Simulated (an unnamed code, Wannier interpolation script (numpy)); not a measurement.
# FeO: cost and accuracy of the Hall conductivities, part 3 of 3

Cheaper and tighter settings are run for FeO. Which results move, and what do they cost?

unnamed code; PBEsol, plane waves, spinors with spin–orbit coupling; Wannier interpolation.

So far. Step 8 (Self-consistent run, the unnamed code): The run ends ferromagnetic, in the typed pattern. Step 8 (Self-consistent run, the unnamed code): Against the run before, the free energy moves by -97 meV an atom.

The database entry behind the starting cell differs from later determinations by our own check (inexact against later determinations), so it need not match the best structure at ambient conditions.

## (10) Interpolation on dense meshes

Level of this step: Wannier interpolation of PBEsol plane-wave DFT on spinors with spin-orbit coupling, norm-conserving fully relativistic potentials; rigid bands, intrinsic parts; majority spin along the axis (Wannier interpolation script (numpy)).

The script again builds its own model from the overlaps and sums it.

File berry.in:

```
seed = w
model = projections
fermi_energy = 14.55733
temperature = 300
threads = 2
electrons = 14
moments = -0.000 -0.000 3.474  -0.000 -0.000 0.736
meshes = 28 28 28  56 56 56  84 84 84
reduce_mesh = true
outer_window = -6.36 27.83
frozen_window = -6.36 15.11
subspace_iterations = 15
spread_steps = 150
start = atomic
broadening = 0.1
plane = -0.5 -0.0 -0.5  1 0 0  0 0 1
plane_points = 61
node_window = 0.2
node_mesh = 14
tight_binding_limit = true
bands_file = bands.tsv
path = 0 0 0  0.5 0 0.5  0.625 0.25 0.625  0.375 0.375 0.75  0 0 0  0.5 0.5 0.5
check_window = 0.55
```

On the command line:

```bash
> python berry.py berry.in
```

Output:

```text
Wannier interpolation of Berry-phase quantities

 bands 34, functions 20, k-points 343 (7 7 7), neighbours 8
 states in the outer window: 20 to 25; frozen: 14 to 19
 subspace: Omega_I = 13.0575 A^2 after 15 iterations; least singular value of the projections 4.11e-01; spread descent 19 steps; share on the trial orbitals 0.9938
 total spread 15.1613 A^2
   n      centre (A)                     spread (A^2)
   1    0.0000    0.0000    0.0000     1.9473
   2    0.0000    0.0000    0.0000     2.2092
   3    0.0000    0.0000    0.0000     0.4523
   4    0.0000    0.0000    0.0000     0.4858
   5    0.0000    0.0000    0.0000     0.5174
   6    0.0000    0.0000    0.0000     0.6610
[...]
sums are averaged over 16 operations of the point group (8 with time reversal)
 Fermi level of the model for 14 electrons at 300 K: 14.5594 eV (+2 meV from the typed one)

 bands on the path within 0.55 eV of the Fermi level: miss against the run's own, r.m.s. 4.8 meV, largest 32 meV (276 levels)
 model ready after 9 s

 anomalous Hall conductivity at the Fermi level (S/cm)
   mesh            T = 0: yz          zx          xy    |  T: yz          zx          xy       seconds   points summed
   28   28   28          0.0         0.0      -160.4  |         0.0         0.0      -162.5       7.3     21952
   56   56   56          0.0         0.0      -273.8  |         0.0         0.0      -246.0       6.8     20237
   84   84   84          0.0         0.0      -212.9  |         0.0         0.0      -227.4      18.3     55909
 mesh 28 28 28: spin Hall z:xy x:yz y:zx     -87.5       8.3      14.4; orbital    -311.2    -287.9    -312.1; Nernst   0.000   0.000   0.494
 mesh 56 56 56: spin Hall z:xy x:yz y:zx    -102.7       8.6      15.2; orbital    -309.5    -261.2    -282.1; Nernst   0.000   0.000  -1.007
 mesh 84 84 84: spin Hall z:xy x:yz y:zx     -97.6       8.0      14.9; orbital    -310.3    -276.2    -294.1; Nernst   0.000   0.000  -0.391
 without the off-diagonal position elements, mesh 56 56 56, at T:         0.0         0.0      -241.5
 largest part removed by the averaging on the shifted mesh 28 28 28 (noise of model and mesh): ahc 8, shc 12, ohc 27

 at the Fermi level, T = 300 K: states below 14.000, density of states 1.268 /eV a cell
 anomalous Nernst conductivity yz zx xy (A/(m K)):     0.000     0.000    -0.391
 plasma energies xx yy zz (eV):    4.311    4.311    4.231
 spin moment of the model (muB):    0.000    0.000    4.003
 orbital moment about the atoms (muB):   0.0000   0.0000   0.0753
 spin Hall conductivity ((hbar/e) S/cm); rows current, columns field
   x         0.0        0.0        0.0
             0.0        0.0        8.0
             0.0      -14.9        0.0
   y         0.0        0.0       -8.0
             0.0        0.0        0.0
            14.9        0.0        0.0
   z         0.0      -97.6        0.0
            97.6        0.0        0.0
             0.0        0.0        0.0
 orbital (atom-centred) Hall conductivity ((hbar/e) S/cm); rows current, columns field
   x         0.0        0.0        0.0
             0.0        0.0     -276.2
             0.0      294.1        0.0
   y         0.0        0.0      276.2
             0.0        0.0        0.0
          -294.1        0.0        0.0
   z         0.0     -310.3        0.0
           310.3        0.0        0.0
             0.0        0.0        0.0
[...]
curvature map on 61 x 61 points: largest |Omega| x y z (A^2)     1490.8     1024.3     1506.9

 touching points of neighbouring bands within 0.2 eV: 40 found (6 s; the search isn't exhaustive)
    k (fractional)              lower band  E-EF (eV)  Chern number
   0.0070   0.0070   0.0005       18       0.159 line or unresolved
  -0.1522   0.0445  -0.1077       15      -0.109 line or unresolved
   0.0445  -0.1522  -0.1077       15      -0.109 line or unresolved
  -0.3208   0.0041   0.0000       15       0.098 line or unresolved
   0.0041  -0.3208   0.0000       15       0.098 line or unresolved
  -0.3208  -0.3208  -0.3249       15       0.098 line or unresolved
   0.0041   0.0041   0.3249       15       0.098 line or unresolved
   0.4943  -0.2499   0.2444       14      -0.051 line or unresolved
  -0.2499   0.4943   0.2444       14      -0.051 line or unresolved
  -0.0041  -0.0041  -0.3249       15       0.098 line or unresolved
   0.3792   0.2564  -0.3644       14       0.049 line or unresolved
   0.2564   0.3792  -0.3644       14       0.049 line or unresolved
   0.2531  -0.4064  -0.1533       14       0.005 line or unresolved
  -0.4064   0.2531  -0.1533       14       0.005 line or unresolved
   0.4985  -0.2499   0.2486       14      -0.051 line or unresolved
  -0.2499   0.4985   0.2486       14      -0.051 line or unresolved
   0.4494   0.2505  -0.3001       14      -0.037 line or unresolved
   0.2505   0.4494  -0.3001       14      -0.037 line or unresolved
   0.2598  -0.3588  -0.0990       14       0.090 line or unresolved
  -0.3588   0.2598  -0.0990       14       0.090 line or unresolved
  -0.4937  -0.2499   0.2564       14      -0.051 line or unresolved
  -0.2499  -0.4937   0.2564       14      -0.051 line or unresolved
  -0.4777   0.2500  -0.2277       14      -0.049 line or unresolved
   0.2500  -0.4777  -0.2277       14      -0.049 line or unresolved
  -0.4956  -0.2499   0.2545       14      -0.051 line or unresolved
  -0.2499  -0.4956   0.2545       14      -0.051 line or unresolved
  -0.4831  -0.2499   0.2669       14      -0.050 line or unresolved
  -0.2499  -0.4831   0.2669       14      -0.050 line or unresolved
   0.2500   0.4754  -0.2746       14      -0.048 line or unresolved
   0.4754   0.2500  -0.2746       14      -0.048 line or unresolved
   0.2518  -0.4223  -0.1705       14      -0.015 line or unresolved
  -0.4223   0.2518  -0.1705       14      -0.015 line or unresolved
  -0.4899   0.2499  -0.2400       14      -0.051 line or unresolved
   0.2499  -0.4899  -0.2400       14      -0.051 line or unresolved
   0.4013  -0.2536   0.1477       14       0.012 line or unresolved
  -0.2536   0.4013   0.1477       14       0.012 line or unresolved
  -0.2509   0.4391   0.1882       14      -0.030 line or unresolved
   0.4391  -0.2509   0.1882       14      -0.030 line or unresolved
  -0.2525   0.4130   0.1605       14      -0.004 line or unresolved
   0.4130  -0.2525   0.1605       14      -0.004 line or unresolved

 done after 56 s
```

Run time: 56 s. Hardware: 2 threads of Arm Neoverse V2, shared host; peak memory 0.44 GiB.

The model follows the run's bands within 0.55 eV of the Fermi energy to 4.8 meV r.m.s. and 32 meV at worst, inside the 50 and 400 meV that were set as limits.

On the meshes from coarse to fine the Hall conductivity along the spin axis at 300 K reads -163, -246 and -227 S/cm. The last step changes it by about 8 %.

On the meshes from coarse to fine the spin Hall component z:xy at 300 K reads -88, -103 and -98 (hbar/e) S/cm. The last step changes it by about 5 %.

## (11) Side by side

```csv
run,Hall conductivity along the spin axis (S/cm),spin Hall conductivity ((hbar/e) S/cm),"miss along the path near the Fermi energy, r.m.s. (eV)",core-minutes
"860 eV, SCF 7×7×7, Wannier 5×5×5",-185,-92,0.0124,2.9
"980 eV, SCF 8×8×8, Wannier 6×6×6",-211,-86,0.00741,3.7
"1220 eV, SCF 11×11×11, Wannier 7×7×7",-227,-98,0.00483,6.1
```

The runs together. The anomalous Hall conductivity by shift of the Fermi energy, zero at the neutral filling:

```csv
shift of the Fermi energy (eV),"860 eV, SCF 7×7×7, Wannier 5×5×5 (S/cm)","980 eV, SCF 8×8×8, Wannier 6×6×6 (S/cm)","1220 eV, SCF 11×11×11, Wannier 7×7×7 (S/cm)"
-1.50,-40.4,-41,-37.1
-1.25,-44.6,-37.5,-22.9
-1.00,-27.9,-24.9,-19.9
-0.75,-23.8,-8.3,-31.2
-0.50,-219,-219,-173
-0.25,-175,-211,-189
0.00,-185,-211,-227
0.25,-476,-276,-355
0.50,-512,-486,-484
0.75,58.1,-48.5,-61.8
1.00,108,114,102
1.25,75.6,137,142
1.50,95.5,96,96
```

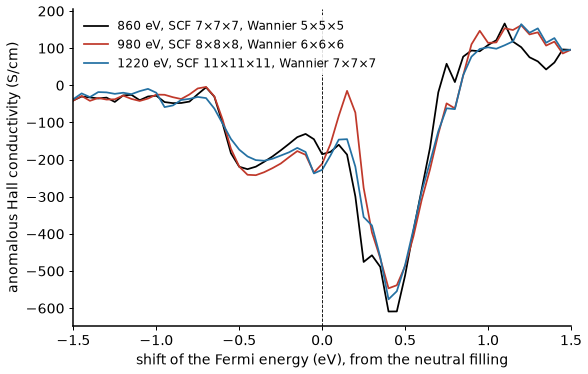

Anomalous Hall conductivity, plotted against shift of the Fermi energy.

## (12) Results

```
Hall conductivity along the spin axis, 860 eV, SCF 7×7×7, Wannier 5×5×5     : -185 S/cm, in doubt
Hall conductivity along the spin axis, 980 eV, SCF 8×8×8, Wannier 6×6×6     : -211 S/cm, in doubt
Hall conductivity along the spin axis, 1220 eV, SCF 11×11×11, Wannier 7×7×7 : -227 S/cm
```

**Reading.** From the first to the last of the runs compared the Hall conductivity along the spin axis goes from -185 to -227 S/cm, at 2.2 times the cost; the last two runs differ by about 16, less than the last mesh step of their own sums (29), so at the Fermi energy no effect of these settings is shown. In doubt for 860 eV, SCF 7×7×7, Wannier 5×5×5: the Hall value (not converged in the mesh). In doubt for 980 eV, SCF 8×8×8, Wannier 6×6×6: the Hall value (not converged in the mesh). The spin Hall value goes -92 → -86 → -98. Even the last cutoff lies under the one recommended for the potentials. The net moment goes 4.00 → 4.00 → 4.00 μB, and the miss along the path 12 → 7.4 → 4.8 meV. Only the intrinsic part is computed; wherever there are carriers, scattering adds side-jump and skew parts of either sign. The typed magnetic state was kept; it was not shown to be the lowest, and a real sample may order otherwise. Without a Hubbard U, semilocal functionals describe the d shells of such compounds poorly.

[Logs and program files are shortened in this print: banners, set-up blocks, solver, clock and traceback lines can be left out without a mark of their own.]

[Logs are printed without paths, hosts, clocks, repeated set-up lines and the standing remarks that a program may print on its own settings, such as how far it seeks lower states.]

[Hosts, paths, dates, database ids (printed as entryN), source tags and the programs' standing remarks are cut or masked in the printed files.]

[Where a cell is said to come from a database of computed structures, the database is the Materials Project.]

[Lattice constants of own cells that a recipe calls measured were typed without a cited source.]
